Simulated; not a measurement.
**C₂F₆NO₄S₂−: a spread of methods and bases**

How do the results and run time of C₂F₆NO₄S₂− respond when the settings are drawn wide?

Program: an electronic-structure code, Gaussian basis. Level of theory: the settings change from run to run. These are calculated values, not measurements.

## (1) The relaxed structure

The geometry comes from an earlier relaxation with PBE0-D4 in a triple-zeta def2 set; it is a stationary point, not always the lowest conformer.

SMILES `O=S(=O)([N-]S(=O)(=O)C(F)(F)F)C(F)(F)F`, 15 atoms, charge -1, spin multiplicity 1.

Atoms are counted from 1 here; the program's logs count them from 0.

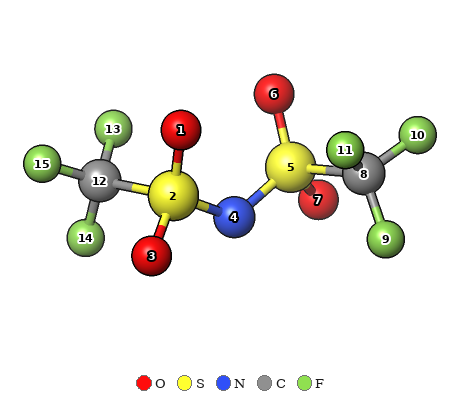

The geometry (oxygen red, sulfur yellow, nitrogen blue, carbon grey, fluorine green); atoms are numbered from 1 in the order of the file.

## (2) SVWN5/pcseg-2

This run has unrestricted orbitals, the search for lower states set to off.

Contents of in.yaml:

```yaml
crystal:
  periodic: [false, false, false]
  atoms:
    - {symbol: O, position_ang: [-1.788169, -0.517280, 0.701498]}
    - {symbol: S, position_ang: [-1.313288, 0.109357, -0.496367]}
    - {symbol: O, position_ang: [-1.963804, -0.187704, -1.738758]}
    - {symbol: N, position_ang: [0.243694, 0.113841, -0.725618]}
    - {symbol: S, position_ang: [1.355692, -0.089446, 0.369333]}
    - {symbol: O, position_ang: [0.970232, 0.134627, 1.731053]}
    - {symbol: O, position_ang: [2.583328, 0.478041, -0.105871]}
    - {symbol: C, position_ang: [1.664134, -1.913118, 0.276330]}
    - {symbol: F, position_ang: [2.051764, -2.278973, -0.944668]}
    - {symbol: F, position_ang: [2.634995, -2.247905, 1.131498]}
    - {symbol: F, position_ang: [0.578386, -2.610946, 0.592453]}
    - {symbol: C, position_ang: [-1.674536, 1.908179, -0.244701]}
    - {symbol: F, position_ang: [-1.055592, 2.387217, 0.829153]}
    - {symbol: F, position_ang: [-1.297944, 2.631669, -1.298119]}
    - {symbol: F, position_ang: [-2.988892, 2.082462, -0.077195]}
basis:
  gaussian: {orbitals: pcseg-2}
total_charge: -1
magnetization: {spin_polarized: true, initial_magnetization: 0}
hamiltonian: {xc: {name: SVWN5}}
scf: {lower_state_search: off}
```

On the command line:

```sh
$ dft run in.yaml --threads 11 --pin off --events-out ev --progress --plain --max-ram 174080MiB --backend cuda --devices 0, --max-vram 75GiB
```

The log of the run:

```text
Functional definition: SVWN5
  name "SVWN5"
  cite "Dirac, Proc. Camb. Phil. Soc. 26, 376 (1930) doi:10.1017/S0305004100016108"
  cite "Slater, Phys. Rev. 81, 385 (1951) doi:10.1103/PhysRev.81.385"
  cite "Vosko, Wilk & Nusair, Can. J. Phys. 58, 1200 (1980) doi:10.1139/p80-159"
  exchange = slater_x
  correlation = vwn5_c
these checks for a lower state are left out or cut short: stability, starts, cluster_reference, orbital_swaps, neighbouring_geometries, increment
2518 factors; their error is unknown
mean field evaluation 1: about -49454.8865 eV, gradient 8.4e1 eV
mean field evaluation 2: about -49324.6177 eV, gradient 2.1e2 eV
mean field evaluation 4: about -49474.7839 eV, gradient 2.3e1 eV
mean field evaluation 8: about -49476.7127 eV, gradient 1.6e-1 eV
mean field evaluation 16: about -49476.5881 eV, gradient 3.4e-4 eV
mean field -49476.58812758 eV, -1818.2310772527 hartree, gradient 3.3e-6 eV, S^2 0.000000; 0 other end points of the search recorded, 0 dependent functions left out
reference -49476.58816511 eV, -1818.2310786317 hartree; 69, 69 occupied and 389, 389 virtual orbitals, 2518 factors
Total energy: -49476.58816511 eV, -1818.2310786317 hartree
Checks for a lower state left out: stability, starts, cluster_reference, orbital_swaps, neighbouring_geometries, increment
```

Wall time 8 s (1 × H100 with 11 threads of AMD EPYC 7R13, shared host); peak host memory 1 GiB.

⟨S²⟩ 0.000.

## (3) CCSD/6-31G*

This run has charge 0, multiplicity 2, correlated electrons set to all.

in.yaml: that of step 2 with these lines changed.

```diff
@@ -19,6 +19,5 @@
 basis:
-  gaussian: {orbitals: pcseg-2}
-total_charge: -1
-magnetization: {spin_polarized: true, initial_magnetization: 0}
-hamiltonian: {xc: {name: SVWN5}}
-scf: {lower_state_search: off}
+  gaussian: {orbitals: "6-31G*"}
+magnetization: {spin_polarized: true, initial_magnetization: 1}
+hamiltonian: {xc: {name: HF}}
+correlation: {method: ccsd, electrons: all}
```

Launched as before.

The log of the run, shortened:

```text
Functional definition: HF
  name "HF"
  cite "Fock, Z. Phys. 61, 126 (1930) doi:10.1007/BF01340294"
  parent pbe
[...]
2023 factors; integrals over basis functions are off by at most 1.2e-3 eV
[...]
mean field -49550.85402558 eV, -1820.9602986648 hartree, gradient 1.6e-6 eV, S^2 0.760421; 11 other end points of the search recorded, 0 dependent functions left out
determinant -49550.85402558 eV, -1820.9602986648 hartree, with singles and doubles -49618.76202819 eV, -1823.4558717310 hartree
determinant -49550.74791787 eV, -1820.9563992786 hartree, with singles and doubles -49619.01993545 eV, -1823.4653496481 hartree
determinant -49550.34093096 eV, -1820.9414427853 hartree, with singles and doubles -49618.24778581 eV, -1823.4369736721 hartree
determinant -49548.98404644 eV, -1820.8915781989 hartree, with singles and doubles -49617.95331969 eV, -1823.4261522418 hartree
determinant -49550.85402558 eV, -1820.9602986648 hartree, with singles and doubles -49618.77560938 eV, -1823.4563708305 hartree
determinant -49550.74791787 eV, -1820.9563992786 hartree, with singles and doubles -49619.08231342 eV, -1823.4676419961 hartree
reference -49550.74791750 eV, -1820.9563992648 hartree; 69, 68 occupied and 164, 165 virtual orbitals, 2023 factors
second order -67.99063545 eV of doubles, -0.00000000 eV of singles
cycle   1  -68.33440807 eV  change   -1.3e-5 eV  update   8.1e-4
[...]
cycle   3  -68.33440354 eV  change    1.2e-6 eV  update   1.0e-4
Total energy: -49619.08232104 eV, -1823.4676422761 hartree
```

It took 4.2 min on 1 × H100 with 11 threads of AMD EPYC 7R13, shared host; peak host memory 12 GiB.

⟨S²⟩ 0.778, T1 0.024.

## (4) r2SCANh/def2-mTZVPP

This run has D3(BJ) dispersion, relativity set to scalar.

in.yaml: that of step 3 with these lines changed.

```diff
@@ -19,5 +19,4 @@
 basis:
-  gaussian: {orbitals: "6-31G*"}
-magnetization: {spin_polarized: true, initial_magnetization: 1}
-hamiltonian: {xc: {name: HF}}
-correlation: {method: ccsd, electrons: all}
+  gaussian: {orbitals: def2-mTZVPP}
+total_charge: -1
+hamiltonian: {xc: {name: r2SCANh}, dispersion: d3bj, pseudopotentials: {relativity: scalar}}
```

The command is unchanged.

The log of the run, shortened:

```text
Warning: the engine holds no damping parameters fitted to this dispersion correction and functional, so the run takes those fitted to r2scanh beside the three-body term, which d3bj leaves out (hamiltonian.dispersion, under Limitations)
Functional definition: r2SCANh
  name "r2SCANh"
  cite "Bursch, Neugebauer, Ehlert & Grimme, J. Chem. Phys. 156, 134105 (2022) doi:10.1063/5.0086040"
  cite "Furness, Kaplan, Ning, Perdew & Sun, J. Phys. Chem. Lett. 11, 8208 (2020) doi:10.1021/acs.jpclett.0c02405"
  cite "Furness, Kaplan, Ning, Perdew & Sun, J. Phys. Chem. Lett. 11, 9248 (2020) doi:10.1021/acs.jpclett.0c03077"
  parent r2scan
[...]
2534 factors; their error is unknown
[...]
mean field -49792.36431379 eV, -1829.8356380552 hartree, gradient 7.3e-5 eV, S^2 0.000000; 0 other end points of the search recorded, 0 dependent functions left out
reference -49792.36432167 eV, -1829.8356383448 hartree; 69, 69 occupied and 287, 287 virtual orbitals, 2534 factors
Total energy: -49792.53149720 eV, -1829.8417819321 hartree
Relativity: scalar
```

It took 8.5 s on 1 × H100 with 11 threads of AMD EPYC 7R13, shared host; peak host memory 0.93 GiB.

## (5) SVWN5/x2c-TZVPPall

Set apart from the defaults: atoms shaken by 0.08 Å.

Contents of in.yaml:

```yaml
crystal:
  periodic: [false, false, false]
  atoms:
    - {symbol: O, position_ang: [-1.908075, -0.593816, 0.741345]}
    - {symbol: S, position_ang: [-1.339594, 0.152418, -0.529424]}
    - {symbol: O, position_ang: [-1.965252, -0.261237, -1.695077]}
    - {symbol: N, position_ang: [0.280395, 0.029644, -0.635585]}
    - {symbol: S, position_ang: [1.583460, -0.082646, 0.453980]}
    - {symbol: O, position_ang: [0.930512, 0.233892, 1.782442]}
    - {symbol: O, position_ang: [2.574056, 0.558820, -0.157384]}
    - {symbol: C, position_ang: [1.660192, -1.889972, 0.354808]}
    - {symbol: F, position_ang: [2.130944, -2.262487, -0.884615]}
    - {symbol: F, position_ang: [2.591491, -2.115456, 1.145824]}
    - {symbol: F, position_ang: [0.514447, -2.579161, 0.716964]}
    - {symbol: C, position_ang: [-1.687228, 1.910120, -0.265944]}
    - {symbol: F, position_ang: [-1.137856, 2.447925, 0.857399]}
    - {symbol: F, position_ang: [-1.349596, 2.806403, -1.274387]}
    - {symbol: F, position_ang: [-3.009365, 2.139318, -0.032199]}
basis:
  gaussian: {orbitals: x2c-TZVPPall}
total_charge: -1
hamiltonian: {xc: {name: SVWN5}}
output: {forces: true}
```

Same command.

The log of the run, shortened:

```text
Functional definition: SVWN5
  name "SVWN5"
  cite "Dirac, Proc. Camb. Phil. Soc. 26, 376 (1930) doi:10.1017/S0305004100016108"
  cite "Slater, Phys. Rev. 81, 385 (1951) doi:10.1103/PhysRev.81.385"
  cite "Vosko, Wilk & Nusair, Can. J. Phys. 58, 1200 (1980) doi:10.1139/p80-159"
[...]
2639 factors; their error is unknown
[...]
mean field -49553.59703626 eV, -1821.0611024483 hartree, gradient 2.8e-5 eV, S^2 0.000000; 0 other end points of the search recorded, 0 dependent functions left out
[...]
reference -49553.59706939 eV, -1821.0611036656 hartree; 69, 69 occupied and 418, 418 virtual orbitals, 2639 factors
Total energy: -49553.59706939 eV, -1821.0611036656 hartree
Relativity: scalar
Atom 0 at    -1.908075    -0.593816     0.741345 Å, force     1.625895     3.221453    -3.733023 eV/Å
Atom 1 at    -1.339594     0.152418    -0.529424 Å, force     3.226269    -4.122798     8.128709 eV/Å
[...]
Atom 5 at     0.930512     0.233892     1.782442 Å, force     3.263264    -0.876419    -2.147631 eV/Å
Atom 6 at     2.574056     0.558820    -0.157384 Å, force     8.101203     3.851987    -3.329514 eV/Å
Atom 7 at     1.660192    -1.889972     0.354808 Å, force    -2.395250     0.251689    -2.746174 eV/Å
Atom 8 at     2.130944    -2.262487    -0.884615 Å, force    -1.225381    -0.037178     0.843065 eV/Å
Atom 9 at     2.591491    -2.115456     1.145824 Å, force     3.383648    -2.315011     3.626523 eV/Å
Atom 10 at     0.514447    -2.579161     0.716964 Å, force     2.179335     1.285589    -0.991081 eV/Å
Atom 11 at    -1.687228     1.910120    -0.265944 Å, force    -0.962829     3.773511     1.076616 eV/Å
Atom 12 at    -1.137856     2.447925     0.857399 Å, force     0.554143    -1.113163    -0.871616 eV/Å
Atom 13 at    -1.349596     2.806403    -1.274387 Å, force    -0.130508    -1.709381     0.719966 eV/Å
Atom 14 at    -3.009365     2.139318    -0.032199 Å, force     0.301705    -0.850017    -0.809147 eV/Å
Dipole moment:     0.695368    -0.128303     0.036380 e Å
```

Wall time 9 s (1 × H100 with 11 threads of AMD EPYC 7R13, shared host); peak host memory 1.1 GiB.

Largest force 16.423 eV/Å.

## (6) revPBE0/cc-pVDZ

Set apart from the defaults: finite nuclei, D3(BJ) with three-body dispersion, the search for lower states set to light.

Contents of in.yaml:

```yaml
crystal:
  periodic: [false, false, false]
  atoms:
    - {symbol: O, position_ang: [-1.788169, -0.517280, 0.701498]}
    - {symbol: S, position_ang: [-1.313288, 0.109357, -0.496367]}
    - {symbol: O, position_ang: [-1.963804, -0.187704, -1.738758]}
    - {symbol: N, position_ang: [0.243694, 0.113841, -0.725618]}
    - {symbol: S, position_ang: [1.355692, -0.089446, 0.369333]}
    - {symbol: O, position_ang: [0.970232, 0.134627, 1.731053]}
    - {symbol: O, position_ang: [2.583328, 0.478041, -0.105871]}
    - {symbol: C, position_ang: [1.664134, -1.913118, 0.276330]}
    - {symbol: F, position_ang: [2.051764, -2.278973, -0.944668]}
    - {symbol: F, position_ang: [2.634995, -2.247905, 1.131498]}
    - {symbol: F, position_ang: [0.578386, -2.610946, 0.592453]}
    - {symbol: C, position_ang: [-1.674536, 1.908179, -0.244701]}
    - {symbol: F, position_ang: [-1.055592, 2.387217, 0.829153]}
    - {symbol: F, position_ang: [-1.297944, 2.631669, -1.298119]}
    - {symbol: F, position_ang: [-2.988892, 2.082462, -0.077195]}
basis:
  gaussian: {orbitals: cc-pVDZ, nuclear_model: gaussian}
total_charge: -1
hamiltonian: {xc: {name: revPBE0}, dispersion: d3bjatm}
scf: {lower_state_search: light}
```

On the command line:

```sh
$ dft run in.yaml --threads 11 --pin off --events-out ev --progress --plain --max-ram 174080MiB --backend cpu
```

The log of the run, shortened:

```text
Functional definition: revPBE0
  name "revPBE0"
  cite "Zhang & Yang, Phys. Rev. Lett. 80, 890 (1998) doi:10.1103/PhysRevLett.80.890"
  cite "Adamo & Barone, J. Chem. Phys. 110, 6158 (1999) doi:10.1063/1.478522"
  cite "Perdew, Burke & Ernzerhof, Phys. Rev. Lett. 77, 3865 (1996) doi:10.1103/PhysRevLett.77.3865"
[...]
2065 factors; integrals over basis functions are off by at most 9.7e-4 eV
[...]
mean field -49704.77338446 eV, -1826.6167307734 hartree, gradient 3.5e-5 eV, S^2 0.000000; 0 other end points of the search recorded, 0 dependent functions left out
reference -49704.77340346 eV, -1826.6167314718 hartree; 69, 69 occupied and 149, 149 virtual orbitals, 2065 factors
Total energy: -49705.90552132 eV, -1826.6583360357 hartree
```

Run time: 3.2 s. Hardware: 11 threads of AMD EPYC 7R13, shared host; peak memory 0.94 GiB.

(Part 1 of 2 ends here.)
